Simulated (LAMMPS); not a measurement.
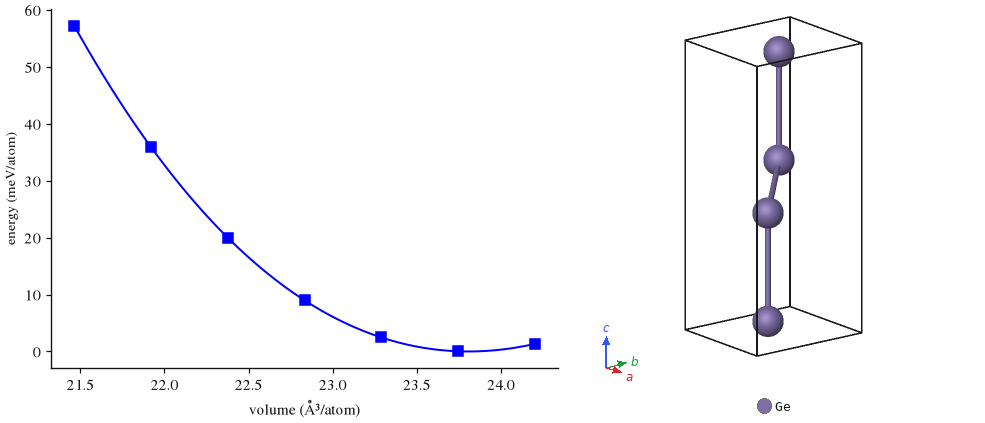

The figure shows the energy against volume for Ge, space group P6_3/mmc (No. 194). The conventional cell is drawn beside the plot.

The given structure:
```
Ge
1.0
     3.99759    0.00000    0.00000
    -1.99879    3.46201    0.00000
     0.00000    0.00000    6.59938
Ge
4
Direct
  0.33333 0.66667 0.93710
  0.66667 0.33333 0.43710
  0.33333 0.66667 0.56290
  0.66667 0.33333 0.06290
```

Calculation (LAMMPS 22 Jul 2025 update 4): interatomic potential or force field; energies at scaled volumes of the given cell, shape and fractions fixed unless a setting frees them, counted from the fit's minimum, third-order Birch-Murnaghan fit.

- method: quadratic SNAP
- potentials: Ge_Zuo_JPCA2020.quadratic.snap

**How stiff is the solid, and where is its volume at rest?**

A third-order Birch–Murnaghan fit gives V0 = 23.81 Å³/atom, B0 = 67.5 GPa and B′ = 3.8.

Caveats: shape and atomic fractions are frozen while scaling, which makes layered, chain and framework solids too stiff.

Run time: the LAMMPS run behind this took 0.1 s on one thread of Arm Neoverse V1. Launch command: `lmp -in in.lammps -log none -nocite`. The host was shared with other jobs, which can slow a run.
